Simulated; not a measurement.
# Ge_Mg in MgF2 (P4_2/mnm): charge-transition levels and formation energies, part 2 of 2

Aim: at which Fermi levels does Ge_Mg in MgF2 (P4_2/mnm) change its charge? The model is a cell of 72 host atoms with 1 Mg taken out and 1 Ge put in.

Place-levels on PBEsol runs: charge-transition levels and formation energies with image-charge correction and potential alignment at the atomic sites; PAW set soft_1.

So far: Starting point; The runs of each charge state; Placing the levels, PBEsol.

## 3. Placing the levels, PBEsol (continued)

Levels between the charges placed, in eV above the valence top:

|  | gap (eV) | (+2/+1) | (+1/0) | (0/−1) |
| --- | --- | --- | --- | --- |
| PBEsol | 6.89 | 2.96 | 2.53 | 7.40 |

Corrections by state:

```csv
charge,moment (μB),image terms and alignment (eV),band filling (eV),ε used,"over the lowest of its charge, as the program ranks them, band filling apart (eV)"
+2,0.0,1.714,-,"principal values (4.84, 5.73, 5.73)",0.000
+1,1.0,0.496,-,"principal values (4.84, 5.73, 5.73)",0.000
0,0.0,0.000,-,-,0.000
−1,1.0,0.277,-,"principal values (4.84, 5.73, 5.73)",0.000
```

The charged structures listed were also run neutral, and place-levels reads from each pair, by the potential or the spins, how wide the charge is by which they differ; that can be the carrier of either run.

| charge | rms radius (Å) | spread where it is widest against the cell (Å) | wide from (Å) | reading |
| --- | --- | --- | --- | --- |
| +2 | 3.3 | 1.99 | 1.59 | wide |
| +1 | 2.1 | 1.27 | 1.59 | narrow |
| −1 | 1.8 | 1.10 | 1.59 | narrow |

The neutral runs of these pairs need not share the spin of the lowest neutral state, and very wide values only mean spread over the cell.

From the program's caveats on the states, each cut to its opening words:

- charge +2: it parts from the run at its places by a charge that spreads by about 2 Å along one vector (1.6 Å or more is wide), by its potential at epsilon [2.03, 2.03, [...]
- charge +2: its alignment with the host at atomic sites is doubtful: the mean over the far sites moves by +0.1244 eV from their farther parts to their nearer, more than [...]
- charge +2, +1 (1 μB), −1 (1 μB): its displacements don't fall off away from the defect: farther atoms stand 0.016 Å off the host's places
- charge +1 (1 μB): its alignment with the host at atomic sites is doubtful: the mean over the far sites moves by +0.0639 eV from their farther parts to their nearer, more than [...]
- charge +1 (1 μB): flagged: stability check not made
- charge −1 (1 μB): its alignment with the host at atomic sites is doubtful: the mean over the far sites moves by +0.0682 eV from their farther parts to their nearer, more than [...]

The host's formation energy from the elements is -3.531 eV per atom; it sets how far the chemical potentials can move.

Limit set by the element alone; other compounds of these elements are not counted. Chemical potentials from the elements' reference states: F 0.00 eV, Mg -10.59 eV, Ge 0.00 eV. Formation energy by charge state (F-rich; gap 6.89 eV):

```csv
charge,at valence top (eV),at conduction bottom (eV),correction included (eV)
+2,-10.80,2.97,1.71
+1,-7.84,-0.95,0.50
0,-5.31,-5.31,0.00
−1,2.09,-4.80,0.28
```

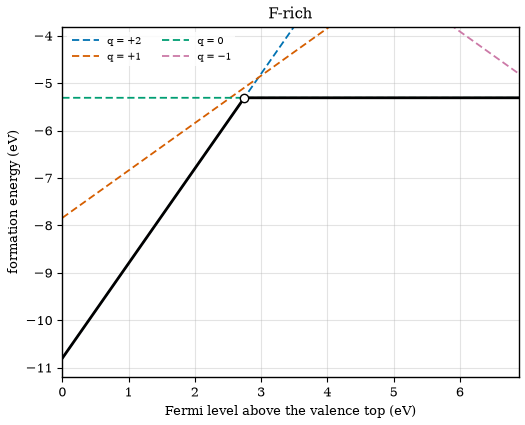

Formation energy against Fermi level; the thick line follows the lowest charge state and circles mark the transition levels.

Limit set by the element alone; other compounds of these elements are not counted. Chemical potentials from the elements' reference states: Mg 0.00 eV, F -5.30 eV, Ge 0.00 eV. Formation energy by charge state (Mg-rich; gap 6.89 eV):

| charge | at valence top (eV) | at conduction bottom (eV) | correction included (eV) |
| --- | --- | --- | --- |
| +2 | -0.21 | 13.57 | 1.71 |
| +1 | 2.75 | 9.64 | 0.50 |
| 0 | 5.29 | 5.29 | 0.00 |
| −1 | 12.68 | 5.80 | 0.28 |

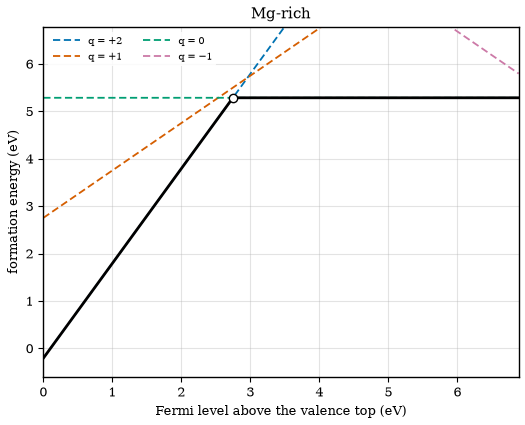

Formation energy against Fermi level; the thick line follows the lowest charge state and circles mark the transition levels.

## 4. The same at the relaxations' own k-points

The relaxations' own energies give the levels at their sampling, for comparison.

File levels.relax_mesh.yaml:

```yaml
host:
  run: host.relax.run
  levels_from: { run: edges.relax.run }
states: [qm1_M1.relax.run, q0.relax.run, qp1_M1.relax.run, qp2.relax.run]
chemical_potentials:
  Mg:
    energy: -1912.054729
    dataset: "<sha256 of the dataset>"
  Ge:
    energy: -4253.503085
    dataset: "<sha256 of the dataset>"
```

The run is started by

```sh
$ dft place-levels levels.relax_mesh.yaml -- --threads 4 --pin off --max-ram 15073MiB
```

Log:

```text
[...]
(0/-1) 7.401 eV above the valence edge, in the conduction band
[...]
formation energy of charge +2: -0.208 eV with the Fermi level at the valence edge
formation energy of charge +1: +2.752 eV with the Fermi level at the valence edge
formation energy of charge 0: +5.287 eV with the Fermi level at the valence edge
formation energy of charge -1: +12.688 eV with the Fermi level at the valence edge
  edges by pbesol of host.levels_from (edges.relax.run), its mesh sampled to repeats of 27.57 Å (the valence edge +0.099 eV and the conduction edge -0.585 eV from those of the host's own run), gap 6.887 eV; the host is sampled to repeats of 13.06 Å
[... the lines on each state left out ...]
```

Run time: 0.18 s. Hardware: 4 threads of Arm Neoverse V1, shared host.

Levels between neighbouring charges, in eV above the valence top:

|  | gap (eV) | (+2/+1) | (+1/0) | (0/−1) |
| --- | --- | --- | --- | --- |
| one point at (¼, ¼, ¼) | 6.89 | 2.96 | 2.53 | 7.40 |
| a 2×2×2 shifted mesh | 6.89 | 2.96 | 2.53 | 7.40 |

Going from one point at (¼, ¼, ¼) to a 2×2×2 shifted mesh moves the levels that carry no band-filling term by up to 0.00 eV and formation energies against the elements by up to 0.00 eV.

## 5. Summary of results

```json
{
 "gap of the host": "6.89 eV (PBEsol)",
 "level (plus 2/plus 1)": "2.96 eV above the valence top, not a change between lowest states",
 "level (plus 1/0)": "2.53 eV above the valence top, not a change between lowest states",
 "level (0/minus 1)": "7.40 eV above the valence top, past the conduction bottom",
 "level (plus 2/0)": "2.75 eV above the valence top",
 "lowest of the charges placed, just above the valence top (0.02 eV)": "+2",
 "lowest of the charges placed, just below the conduction bottom (0.02 eV)": "0",
 "lowest formation energy at mid-gap of the charges run, F-rich": "-5.31 eV",
 "lowest formation energy at mid-gap of the charges run, Mg-rich": "5.29 eV"
}
```

What this shows: Of the charges placed (−1, 0, +1 and +2), the lowest changes at 2.75 eV (+2/0) above the valence top, in a gap of 6.89 eV. (+2/0) passes over charge +1, which lies 0.21 eV above the two there; a lower structure or spin state of it, if missed, would change that. Charges above +2 were not placed, so these runs say nothing of levels that involve them. States placed: +2 at 0 μB; +1 at 1 μB; 0 at 0 μB; −1 at 1 μB. Other spin states or structures, where not listed, weren't placed. Corrections reach 1.7 eV, so the cell is small for these charges and their levels are rough. Ge is taken at its element; compounds, which aren't counted here, bound the chemical potentials and would shift these formation energies. The lowest formation energy (F-rich) is negative across the gap, so the defect would form by itself: these chemical potentials lie beyond what competing compounds allow, or the host is unstable against it. Going from one point at (¼, ¼, ¼) to a 2×2×2 shifted mesh moves the levels that carry no band-filling term by up to 0.00 eV and formation energies against the elements by up to 0.00 eV. The program doubts the alignment of potentials for at least one state, a sign that the cell is small. Keep in mind: PBEsol makes the gap too small and tends to spread out bound carriers; where a gas molecule sets a chemical potential or the host's formation energy, its binding is uncorrected.

[Logs are printed without paths, hosts, clocks, repeated set-up lines and the standing remarks that a program may print on its own settings, such as how far it seeks lower states.]

[Hosts, paths, dates, database ids (printed as entryN), source tags and the programs' standing remarks are cut or masked in the printed files.]

[Where a table of states has a column of steps, it counts the stored structures, which are thinned; the runs took as many ionic steps or more.]

[A defect's name tells the site on which it was built; relaxed atoms can leave that site.]

[For some hosts the program warned that the k-mesh of the response run may be too coarse for force constants and the static dielectric constant; such warnings are not shown here.]
